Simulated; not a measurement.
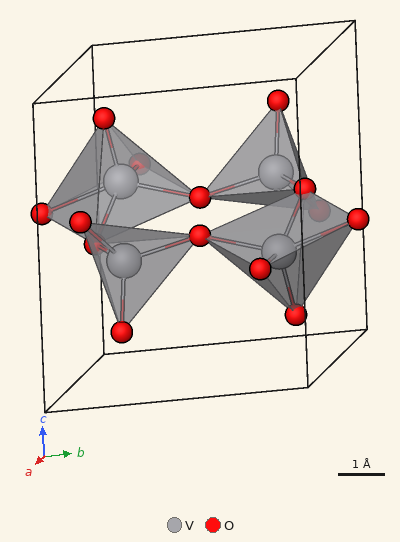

*The input geometry (polyhedral view of the cell of the calculation, seen slightly off an axis; polyhedra are completed across the faces of the cell).*

## Run report: V2O5, geometry relaxation (part 1 of 3)

V2O5 (P-1, 14 atoms in the cell), computed with DFT, r2SCAN, plane-wave PAW, default files, scalar-relativistic, no spin polarisation.

The structure derives from a Materials Project entry. It belongs to a series of runs on one base structure; here: functional r2SCAN, ions relaxed at fixed cell.

### The input
```yaml
crystal:
  lattice:
    - [6.2899, 0.0, 0.0]
    - [1.605672, 6.39885, 0.0]
    - [1.276642, 1.340225, 7.127395]
  atoms:
    - { symbol: V, position: [0.163758, 0.715654, 0.562587] }
    - { symbol: V, position: [0.836242, 0.284346, 0.437413] }
    - { symbol: V, position: [0.680203, 0.836331, 0.392962] }
    - { symbol: V, position: [0.319797, 0.163669, 0.607038] }
    - { symbol: O, position: [0.975069, 0.831277, 0.392601] }
    - { symbol: O, position: [0.024931, 0.168723, 0.607399] }
    - { symbol: O, position: [0.380679, 0.873771, 0.53684] }
    - { symbol: O, position: [0.619321, 0.126229, 0.46316] }
    - { symbol: O, position: [0.023651, 0.702344, 0.768151] }
    - { symbol: O, position: [0.976349, 0.297656, 0.231849] }
    - { symbol: O, position: [0.640575, 0.881835, 0.177672] }
    - { symbol: O, position: [0.359425, 0.118165, 0.822328] }
    - { symbol: O, position: [0.285865, 0.45316, 0.525524] }
    - { symbol: O, position: [0.714135, 0.54684, 0.474476] }
kpoints:
  mp_grid: { grid: [5, 4, 4] }
scf:
  occupations: { method: fermi_dirac, width: 0.01 }
hamiltonian:
  xc: r2scan
  pseudopotentials: { kind: paw }
output:
  forces: true
  stress: true
  populations: true
  efg:
    quadrupole_moments_barn: { V: -0.052, O: -0.02558 }
    contact_densities: true
relax:
  f_tol: 0.02
  max_steps: 60
```

Launch command:
```bash
dft run input.yaml --threads 4 --pin off --max-ram 8192MiB --backend cpu --events-out ev --progress --plain --runs-dir out
```

### Log
```
Warning: output.stress: scf.convergence.dr2_threshold = 1e-7 eV (the SCF's general default) is looser than the 1.4e-9 eV advised for a printed stress (1e-10 eV for each atom of the cell: 14). What an SCF threshold leaves in a stress goes as its square root, and in the free energy as the threshold itself, and one threshold admits the most on a small cell: of the crystals measured, under no hybrid functional and no lock of the moments, on runs that ended without the residual-converged pass, on stresses that held no estimate of that error, the worst erred by over 100 MPa in a component at 1e-7 eV an atom and by under 5 at 1e-10. Every solve of this run answers to scf.convergence.dr2_threshold, and the tensor of one is reported: a single SCF on the reported geometry and on this run's grids (its basis.xc_grid and basis.ecutrho_ratio typed), with scf.convergence.dr2_threshold at 1.4e-9 eV or tighter, prints it and tightens no other solve. Else set scf.convergence.dr2_threshold to 1.4e-9 eV or tighter. The threshold is an SCF's pass mark: one that does not reach it within its budget of iterations ends unconverged, or closes short of it on a stop that the run arms, and scf.convergence.dr2_threshold's page says what that costs each kind of run
Engine: dft, aarch64-unknown-linux-gnu
Pseudopotentials: kind: paw
Pseudopotential: V, paw, valence charge 13, recommended cutoff 500 eV (meta_gga), V.paw
Pseudopotential: O, paw, valence charge 6, recommended cutoff 500 eV (meta_gga), O.paw
Functional definition: r2SCAN
  parameter k0 = 0.174
  parameter k1 = 0.065
  parameter a1 = 4.9479
  exchange = r2scan_x(k0 = k0, k1 = k1, a1 = a1)
  correlation = r2scan_c
Crystal: 14 atoms, lattice volume = 286.864 Å³
Basis set: ecut = 500 eV, 7263 PW (Γ), exchange–correlation on 192×200×216 points (64 copies of the dense FFT grid, shifted against one another)
Bands: 70, of which v1, the nominal top of the filled ones, is band 56 counted from 1 (55 counted from 0)
Symmetry: 2 space group operations
Space group: P-1 (ITA 2), of the structure as read, at distance tolerance 6.6e-5 Å
k-points: 42 of 80
Non-local potential: V, projectors of the file, l = 0: 3, l = 1: 2, l = 2: 3, l = 3: 1
Non-local potential: O, projectors of the file, l = 0: 2, l = 1: 2, l = 2: 1
PAW form: soft (Blöchl's): semilocal exchange-correlation on the pseudo side does not see the compensation charge
PAW frozen core: V, regenerated for the run's functional (the file was generated under x = pbe(κ = 0.804, μ = 0.2195149727645171), c = pbe(β = 0.06672455060314922))
PAW frozen core: O, regenerated for the run's functional (the file was generated under x = pbe(κ = 0.804, μ = 0.2195149727645171), c = pbe(β = 0.06672455060314922))
PAW one-centre angular grid: V, 590 points (default); XC on 160 Gauss nodes
PAW one-centre angular grid: O, 302 points (default); XC on 160 Gauss nodes
Initial density: superposition of atomic densities (neutral atoms: chi_scale 0, normalization atom), corrected by the library's trained network
Initial wavefunctions: pseudopotential atomic-orbital guess
Functional: x = r2scan, c = r2scan; τ floored in thin density (d = 2e-4 eV/Å³)
SCF iter   1: F=—  HF=-17361.537639 eV  |F-HF|=—  |Δ(HF+E_count)|=         —  Δρ=3.04e-2  dr2=3.37e0  dr2_τ=9.97e-1  ethr=1.77e-3  ⟨swp⟩=5.8  Hψ=10556  notcnv=0  defer=150
preconditioner: auto → Resta (q_TF=auto, 2.332 Å⁻¹)  ε∞=4.6  [insulator: Δε(μ)=2.899 eV  Ē_g=10.315 eV  σ=0.010 eV  W_gap=1.00  n_scr=56 (ndim 8)  ℏωp=19.6 eV  f_vac=0.405  D(μ)=0.00/eV (n_scr^D=0)  ε∞_Penn≈4.6  vacuum switching on, ρ_ref=7.7e-3 e/Å³]
SCF iter   2: F=—  HF=-17362.154343 eV  |F-HF|=—  |Δ(HF+E_count)|=   6.17e-1  Δρ=5.11e-2  dr2=8.64e0  dr2_τ=6.31e-1  ethr=1.77e-3  ⟨swp⟩=3.0  Hψ=6119  notcnv=0  defer=312  recentre
SCF iter   3: F=—  HF=-17361.356456 eV  |F-HF|=—  |Δ(HF+E_count)|=   7.98e-1  Δρ=7.07e-3  dr2=1.78e-1  dr2_τ=5.65e-3  ethr=1.77e-3  ⟨swp⟩=3.1  Hψ=4494  notcnv=0  defer=312
SCF iter   4: F=—  HF=-17361.344277 eV  |F-HF|=—  |Δ(HF+E_count)|=   1.22e-2  Δρ=3.37e-3  dr2=2.39e-2  dr2_τ=3.46e-3  ethr=1.59e-4  ⟨swp⟩=2.0  Hψ=3678  notcnv=0  defer=312
SCF iter   5: F=—  HF=-17361.347328 eV  |F-HF|=—  |Δ(HF+E_count)|=   3.05e-3  Δρ=2.18e-3  dr2=1.63e-2  dr2_τ=8.25e-4  ethr=2.13e-5  ⟨swp⟩=2.2  Hψ=4125  notcnv=0  defer=312
SCF iter   6: F=—  HF=-17361.346200 eV  |F-HF|=—  |Δ(HF+E_count)|=   1.13e-3  Δρ=8.82e-4  dr2=2.61e-3  dr2_τ=1.70e-4  ethr=1.45e-5  ⟨swp⟩=2.2  Hψ=3760  notcnv=0  defer=312
SCF iter   7: F=—  HF=-17361.346351 eV  |F-HF|=—  |Δ(HF+E_count)|=   1.51e-4  Δρ=4.83e-4  dr2=8.32e-4  dr2_τ=4.65e-5  ethr=2.33e-6  ⟨swp⟩=2.0  Hψ=4353  notcnv=0  defer=312
SCF iter   8: F=—  HF=-17361.346352 eV  |F-HF|=—  |Δ(HF+E_count)|=   4.34e-7  Δρ=2.53e-4  dr2=2.41e-4  dr2_τ=6.78e-6  ethr=7.43e-7  ⟨swp⟩=1.1  Hψ=2671  notcnv=0  defer=312
SCF iter   9: F=-17361.346350 eV  HF=-17361.346348 eV  |F-HF|=2.24e-6  |Δ(HF+E_count)|=   3.47e-6  Δρ=3.71e-5  dr2=4.68e-6  dr2_τ=5.08e-7  ethr=8.93e-9  ⟨swp⟩=3.0  Hψ=10322  notcnv=0
SCF 1 converged in 9 iterations: F = -17361.346350 eV  dr2 = 4.68e-6
  greatest PAW one-centre occupation: 1.000 electrons in one spin orbital (limit 2), on the V atom at site 1 (counted from 0), in its partial waves of l = 0
relax step   1: F+E_penalty+E_count = -17361.34635034 eV  Δ(F+E_penalty+E_count) = +0.000e0 eV  max|allowed force component| = 2.085e0 eV/Å  Δτ_max = 0.0000 Å  (9 SCF iters, dr2 threshold 1.00e-5 eV, accepted)
Initial density: handed on by an earlier stage of this run
Initial wavefunctions: those handed on with the density
iter 1 solved again at ethr=1.93e-4 eV; its pass at ethr=3.10e-3 eV (dr2=2.16e-1 eV) is discarded
SCF iter   1: F=—  HF=-17361.127573 eV  |F-HF|=—  |Δ(HF+E_count)|=         —  Δρ=9.49e-3  dr2=2.15e-1  dr2_τ=1.97e0  ethr=1.93e-4  ⟨swp⟩=1.0  Hψ=9304  notcnv=0  defer=314
preconditioner: auto → Resta (q_TF=auto, 2.332 Å⁻¹)  ε∞=4.8  [insulator: Δε(μ)=2.478 eV  Ē_g=10.082 eV  σ=0.010 eV  W_gap=1.00  n_scr=56 (ndim 8)  ℏωp=19.6 eV  f_vac=0.415  D(μ)=0.00/eV (n_scr^D=0)  ε∞_Penn≈4.8  vacuum switching on, ρ_ref=7.4e-3 e/Å³]
SCF iter   2: F=—  HF=-17361.625890 eV  |F-HF|=—  |Δ(HF+E_count)|=   4.98e-1  Δρ=8.65e-3  dr2=2.19e-1  dr2_τ=2.23e-2  ethr=1.92e-4  ⟨swp⟩=3.0  Hψ=5351  notcnv=0  defer=314
SCF iter   3: F=—  HF=-17361.606467 eV  |F-HF|=—  |Δ(HF+E_count)|=   1.94e-2  Δρ=3.83e-3  dr2=2.93e-2  dr2_τ=3.14e-3  ethr=1.92e-4  ⟨swp⟩=2.2  Hψ=3931  notcnv=0  defer=314
SCF iter   4: F=—  HF=-17361.608224 eV  |F-HF|=—  |Δ(HF+E_count)|=   1.76e-3  Δρ=1.62e-3  dr2=3.81e-3  dr2_τ=6.56e-4  ethr=2.62e-5  ⟨swp⟩=2.0  Hψ=3865  notcnv=0  defer=317
SCF iter   5: F=—  HF=-17361.609188 eV  |F-HF|=—  |Δ(HF+E_count)|=   9.64e-4  Δρ=4.12e-4  dr2=3.65e-4  dr2_τ=5.56e-5  ethr=3.40e-6  ⟨swp⟩=2.0  Hψ=4136  notcnv=0  defer=317
SCF iter   6: F=—  HF=-17361.609323 eV  |F-HF|=—  |Δ(HF+E_count)|=   1.34e-4  Δρ=2.16e-4  dr2=9.69e-5  dr2_τ=9.18e-6  ethr=3.26e-7  ⟨swp⟩=2.0  Hψ=3960  notcnv=0  defer=317
SCF iter   7: F=—  HF=-17361.609377 eV  |F-HF|=—  |Δ(HF+E_count)|=   5.39e-5  Δρ=1.81e-4  dr2=9.36e-5  dr2_τ=7.06e-6  ethr=8.66e-8  ⟨swp⟩=4.0  Hψ=8810  notcnv=0
SCF iter   8: F=-17361.609393 eV  HF=-17361.609391 eV  |F-HF|=1.66e-6  |Δ(HF+E_count)|=   1.44e-5  Δρ=5.72e-5  dr2=8.99e-6  dr2_τ=4.01e-7  ethr=8.35e-8  ⟨swp⟩=3.2  Hψ=7653  notcnv=0
SCF 2 converged in 8 iterations: F = -17361.609393 eV  dr2 = 8.99e-6
relax step   2: F+E_penalty+E_count = -17361.60939295 eV  Δ(F+E_penalty+E_count) = -2.630e-1 eV  max|allowed force component| = 9.263e-1 eV/Å  Δτ_max = 0.0925 Å  (8 SCF iters, dr2 threshold 1.00e-4 eV, accepted)
SCF iter   1: F=—  HF=-17361.433924 eV  |F-HF|=—  |Δ(HF+E_count)|=         —  Δρ=6.43e-3  dr2=9.61e-2  dr2_τ=1.19e0  ethr=1.17e-3  ⟨swp⟩=3.7  Hψ=6358  notcnv=0  defer=329
preconditioner: auto → Resta (q_TF=auto, 2.332 Å⁻¹)  ε∞=4.7  [insulator: Δε(μ)=2.574 eV  Ē_g=10.242 eV  σ=0.010 eV  W_gap=1.00  n_scr=56 (ndim 8)  ℏωp=19.6 eV  f_vac=0.420  D(μ)=0.00/eV (n_scr^D=0)  ε∞_Penn≈4.7  vacuum switching on, ρ_ref=7.6e-3 e/Å³]
SCF iter   2: F=—  HF=-17361.686223 eV  |F-HF|=—  |Δ(HF+E_count)|=   2.52e-1  Δρ=5.50e-3  dr2=8.38e-2  dr2_τ=8.43e-3  ethr=8.58e-5  ⟨swp⟩=2.0  Hψ=5278  notcnv=0  defer=335
SCF iter   3: F=—  HF=-17361.679547 eV  |F-HF|=—  |Δ(HF+E_count)|=   6.68e-3  Δρ=2.74e-3  dr2=1.73e-2  dr2_τ=1.63e-3  ethr=7.48e-5  ⟨swp⟩=2.1  Hψ=4081  notcnv=0  defer=335
SCF iter   4: F=—  HF=-17361.679914 eV  |F-HF|=—  |Δ(HF+E_count)|=   3.67e-4  Δρ=1.16e-3  dr2=2.43e-3  dr2_τ=3.15e-4  ethr=1.54e-5  ⟨swp⟩=2.0  Hψ=4165  notcnv=0  defer=335
SCF iter   5: F=—  HF=-17361.680312 eV  |F-HF|=—  |Δ(HF+E_count)|=   3.98e-4  Δρ=3.41e-4  dr2=2.43e-4  dr2_τ=3.41e-5  ethr=2.17e-6  ⟨swp⟩=2.0  Hψ=4034  notcnv=0  defer=335
SCF iter   6: F=—  HF=-17361.680396 eV  |F-HF|=—  |Δ(HF+E_count)|=   8.38e-5  Δρ=1.74e-4  dr2=5.73e-5  dr2_τ=5.42e-6  ethr=2.17e-7  ⟨swp⟩=2.0  Hψ=3981  notcnv=0  defer=335
SCF iter   7: F=—  HF=-17361.680434 eV  |F-HF|=—  |Δ(HF+E_count)|=   3.83e-5  Δρ=1.39e-4  dr2=5.44e-5  dr2_τ=4.16e-6  ethr=4.79e-8  ⟨swp⟩=4.0  Hψ=8879  notcnv=0
SCF iter   8: F=-17361.680447 eV  HF=-17361.680446 eV  |F-HF|=1.60e-6  |Δ(HF+E_count)|=   1.17e-5  Δρ=2.59e-5  dr2=1.55e-6  dr2_τ=1.62e-7  ethr=4.79e-8  ⟨swp⟩=4.0  Hψ=7898  notcnv=0
SCF 3 converged in 8 iterations: F = -17361.680447 eV  dr2 = 1.55e-6
relax step   3: F+E_penalty+E_count = -17361.68044741 eV  Δ(F+E_penalty+E_count) = -7.105e-2 eV  max|allowed force component| = 9.037e-2 eV/Å  Δτ_max = 0.0775 Å  (8 SCF iters, dr2 threshold 5.36e-5 eV, accepted)
iter 1 solved again at ethr=2.66e-4 eV; its pass at ethr=3.10e-3 eV (dr2=2.98e-1 eV) is discarded
SCF iter   1: F=—  HF=-17360.897237 eV  |F-HF|=—  |Δ(HF+E_count)|=         —  Δρ=1.34e-2  dr2=3.02e-1  dr2_τ=8.25e0  ethr=2.66e-4  ⟨swp⟩=1.0  Hψ=11074  notcnv=0  defer=278
preconditioner: auto → Resta (q_TF=auto, 2.332 Å⁻¹)  ε∞=4.6  [insulator: Δε(μ)=2.476 eV  Ē_g=10.266 eV  σ=0.010 eV  W_gap=1.00  n_scr=56 (ndim 8)  ℏωp=19.6 eV  f_vac=0.423  D(μ)=0.00/eV (n_scr^D=0)  ε∞_Penn≈4.6  vacuum switching on, ρ_ref=7.6e-3 e/Å³]
SCF iter   2: F=—  HF=-17361.645368 eV  |F-HF|=—  |Δ(HF+E_count)|=   7.48e-1  Δρ=7.03e-3  dr2=6.81e-2  dr2_τ=1.26e-2  ethr=2.66e-4  ⟨swp⟩=2.7  Hψ=5200  notcnv=0  defer=278
SCF iter   3: F=—  HF=-17361.662407 eV  |F-HF|=—  |Δ(HF+E_count)|=   1.70e-2  Δρ=5.21e-3  dr2=6.95e-2  dr2_τ=5.90e-3  ethr=6.08e-5  ⟨swp⟩=2.2  Hψ=4433  notcnv=0  defer=324
SCF iter   4: F=—  HF=-17361.663281 eV  |F-HF|=—  |Δ(HF+E_count)|=   8.74e-4  Δρ=3.07e-3  dr2=2.86e-2  dr2_τ=2.43e-3  ethr=6.08e-5  ⟨swp⟩=2.3  Hψ=4437  notcnv=0  defer=324
SCF iter   5: F=—  HF=-17361.661560 eV  |F-HF|=—  |Δ(HF+E_count)|=   1.72e-3  Δρ=7.26e-4  dr2=1.05e-3  dr2_τ=1.07e-4  ethr=2.55e-5  ⟨swp⟩=2.0  Hψ=3894  notcnv=0  defer=327
SCF iter   6: F=—  HF=-17361.661919 eV  |F-HF|=—  |Δ(HF+E_count)|=   3.59e-4  Δρ=3.25e-4  dr2=1.83e-4  dr2_τ=1.93e-5  ethr=9.39e-7  ⟨swp⟩=2.0  Hψ=3831  notcnv=0  defer=327
SCF iter   7: F=—  HF=-17361.662309 eV  |F-HF|=—  |Δ(HF+E_count)|=   3.90e-4  Δρ=3.54e-4  dr2=4.27e-4  dr2_τ=2.52e-5  ethr=1.64e-7  ⟨swp⟩=2.0  Hψ=4362  notcnv=0  defer=327  recentre
SCF iter   8: F=—  HF=-17361.662276 eV  |F-HF|=—  |Δ(HF+E_count)|=   3.28e-5  Δρ=7.53e-5  dr2=9.99e-6  dr2_τ=1.23e-6  ethr=1.64e-7  ⟨swp⟩=2.0  Hψ=4122  notcnv=0  defer=327
SCF iter   9: F=—  HF=-17361.662287 eV  |F-HF|=—  |Δ(HF+E_count)|=   1.09e-5  Δρ=2.61e-5  dr2=1.75e-6  dr2_τ=2.60e-7  ethr=8.92e-9  ⟨swp⟩=2.0  Hψ=4041  notcnv=0  defer=327
SCF iter  10: F=-17361.662288 eV  HF=-17361.662288 eV  |F-HF|=1.50e-7  |Δ(HF+E_count)|=   8.12e-7  Δρ=1.03e-5  dr2=2.17e-7  dr2_τ=3.04e-8  ethr=4.56e-10  ⟨swp⟩=4.0  Hψ=9240  notcnv=0
SCF 4 converged in 10 iterations: F = -17361.662288 eV  dr2 = 2.17e-7
relax step   4: F+E_penalty+E_count = -17361.66228827 eV  Δ(F+E_penalty+E_count) = +1.816e-2 eV  max|allowed force component| = 4.118e-1 eV/Å  Δτ_max = 0.1950 Å  (10 SCF iters, dr2 threshold 5.10e-7 eV, rejected (line search))
SCF iter   1: F=—  HF=-17361.535714 eV  |F-HF|=—  |Δ(HF+E_count)|=         —  Δρ=8.15e-3  dr2=1.07e-1  dr2_τ=2.73e0  ethr=8.53e-4  ⟨swp⟩=4.0  Hψ=6820  notcnv=0  defer=319
preconditioner: auto → Resta (q_TF=auto, 2.332 Å⁻¹)  ε∞=4.6  [insulator: Δε(μ)=2.608 eV  Ē_g=10.281 eV  σ=0.010 eV  W_gap=1.00  n_scr=56 (ndim 8)  ℏωp=19.6 eV  f_vac=0.424  D(μ)=0.00/eV (n_scr^D=0)  ε∞_Penn≈4.6  vacuum switching on, ρ_ref=7.7e-3 e/Å³]
SCF iter   2: F=—  HF=-17361.687187 eV  |F-HF|=—  |Δ(HF+E_count)|=   1.51e-1  Δρ=4.47e-3  dr2=2.76e-2  dr2_τ=5.66e-3  ethr=9.53e-5  ⟨swp⟩=3.0  Hψ=6069  notcnv=0  defer=318
SCF iter   3: F=—  HF=-17361.691964 eV  |F-HF|=—  |Δ(HF+E_count)|=   4.78e-3  Δρ=3.10e-3  dr2=2.53e-2  dr2_τ=2.15e-3  ethr=2.46e-5  ⟨swp⟩=2.3  Hψ=4254  notcnv=0  defer=318
SCF iter   4: F=—  HF=-17361.692978 eV  |F-HF|=—  |Δ(HF+E_count)|=   1.01e-3  Δρ=2.06e-3  dr2=1.26e-2  dr2_τ=1.03e-3  ethr=2.26e-5  ⟨swp⟩=2.3  Hψ=4170  notcnv=0  defer=318
SCF iter   5: F=—  HF=-17361.692038 eV  |F-HF|=—  |Δ(HF+E_count)|=   9.40e-4  Δρ=4.00e-4  dr2=2.92e-4  dr2_τ=3.71e-5  ethr=1.12e-5  ⟨swp⟩=2.1  Hψ=4105  notcnv=0  defer=318
SCF iter   6: F=—  HF=-17361.692181 eV  |F-HF|=—  |Δ(HF+E_count)|=   1.43e-4  Δρ=2.00e-4  dr2=7.32e-5  dr2_τ=7.59e-6  ethr=2.61e-7  ⟨swp⟩=2.0  Hψ=3874  notcnv=0  defer=318
SCF iter   7: F=—  HF=-17361.692451 eV  |F-HF|=—  |Δ(HF+E_count)|=   2.70e-4  Δρ=1.98e-4  dr2=1.31e-4  dr2_τ=8.35e-6  ethr=6.54e-8  ⟨swp⟩=2.0  Hψ=5060  notcnv=0  defer=318
SCF iter   8: F=—  HF=-17361.692442 eV  |F-HF|=—  |Δ(HF+E_count)|=   8.69e-6  Δρ=4.24e-5  dr2=3.58e-6  dr2_τ=6.37e-7  ethr=6.54e-8  ⟨swp⟩=2.0  Hψ=3869  notcnv=0  defer=318
SCF iter   9: F=—  HF=-17361.692444 eV  |F-HF|=—  |Δ(HF+E_count)|=   1.80e-6  Δρ=2.03e-5  dr2=8.29e-7  dr2_τ=1.19e-7  ethr=3.20e-9  ⟨swp⟩=2.0  Hψ=4050  notcnv=0  defer=318
SCF iter  10: F=—  HF=-17361.692445 eV  |F-HF|=—  |Δ(HF+E_count)|=   8.53e-7  Δρ=7.23e-6  dr2=1.26e-7  dr2_τ=1.70e-8  ethr=7.40e-10  ⟨swp⟩=2.0  Hψ=4118  notcnv=0  defer=318
SCF iter  11: F=-17361.692445 eV  HF=-17361.692445 eV  |F-HF|=7.50e-9  |Δ(HF+E_count)|=   1.26e-7  Δρ=2.81e-6  dr2=1.94e-8  dr2_τ=2.85e-9  ethr=8.93e-11  ⟨swp⟩=4.0  Hψ=9042  notcnv=0
SCF 5 converged in 11 iterations: F = -17361.692445 eV  dr2 = 1.94e-8
```

Run time: the run behind this (14 atoms in its input) took 7.3 min on 4 threads of Arm Neoverse N1, with a peak memory of 2.2 GiB. The host was shared, and the program was a development build.
